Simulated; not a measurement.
# Charge states of V_O in CaZnC₂O₆

An O vacancy (V_O) in CaZnC₂O₆ (R3̄), in a supercell of 80 atoms. The total energies were computed with PBEsol. Formation energies are given with chemical potentials of the pure elements. For O this is the O-rich limit, where the defect costs the most; other conditions shift all charge states alike. The solid line is the lowest formation energy, dotted lines continue each charge state, and the slope is the charge.

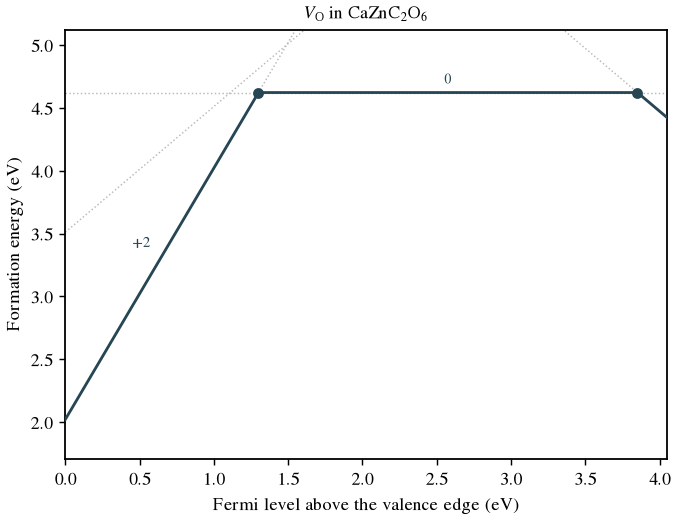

As the Fermi level rises through the gap, the lowest state goes +2 → 0 → −1. The transition levels are ε(+2/0) = 1.30 eV and ε(0/−1) = 3.85 eV above the valence edge. +1 is never the lowest state: the defect goes from +2 straight to 0, which is called negative-U behaviour. ε(0/−1) lies so close to a band edge that a cell of 80 atoms can't tell it from a shallow level.

Charge states from +2 to −1 were run. The corrections for finite cell size reach 0.52 eV. PBEsol gives a gap of 4.05 eV, probably less than the measured one, and it can misplace deep levels by an eV or more. Whether CaZnC₂O₆ takes this structure at room conditions isn't tested here.

Measured cost of this study's runs, whether or not they are used above, all on 4 threads of Intel Xeon Platinum 8259CL at 2.50GHz (Skylake/Cascade Lake), shared host:

| run | level | formula | atoms | charge | k-mesh | cutoff | runs | wall time |
| --- | --- | --- | --- | --- | --- | --- | --- | --- |
| relaxation of atoms | PBEsol, spin-polarised | Ca8Zn8C16O47 | 79 | -1 | 1×1×1 | 420 eV | 1 | 8.6 min |
| relaxation of atoms | PBEsol | Ca8Zn8C16O47 | 79 | 0 | 1×1×1 | 420 eV | 1 | 4.1 min |
| relaxation of atoms | PBEsol, spin-polarised | Ca8Zn8C16O47 | 79 | +1 | 1×1×1 | 420 eV | 1 | 3.5 min |
| relaxation of atoms | PBEsol | Ca8Zn8C16O47 | 79 | +2 | 1×1×1 | 420 eV | 1 | 6.9 min |
| relaxation of atoms | PBEsol | CaZnC2O6 | 10 in the unit cell | 0 | 1×1×1 | 420 eV | 1 | 20 s |
| SCF and bands | PBEsol | CaZnC2O6 | 10 | 0 | 7×7×7 | 420 eV | 2 | 16 to 18 s each |
| SCF and fields at the nuclei, from a saved state | PBEsol, spin-polarised | Ca8Zn8C16O47 | 79 | -1 | 2×2×2 | 420 eV | 1 | 3.2 min |
| SCF, from a saved state | PBEsol | Ca8Zn8C16O47 | 79 | 0 | 2×2×2 | 420 eV | 4 | 78 s to 2.2 min each |
| SCF and fields at the nuclei, from a saved state | PBEsol, spin-polarised | Ca8Zn8C16O47 | 79 | +1 | 2×2×2 | 420 eV | 1 | 2.9 min |
| SCF, from a saved state | PBEsol | Ca8Zn8C16O47 | 79 | +2 | 2×2×2 | 420 eV | 1 | 1.8 min |
| SCF | PBEsol | CaZnC2O6 | 80 | 0 | 2×2×2 | 420 eV | 1 | 26 s |
| place-levels (post-processing) | PBEsol | Ca8Zn8C16O47 | 79 | 0 | – | – | 1 | 0.98 s |

Each time is that of one step. Some steps read the files of earlier runs, which need not all be listed here.
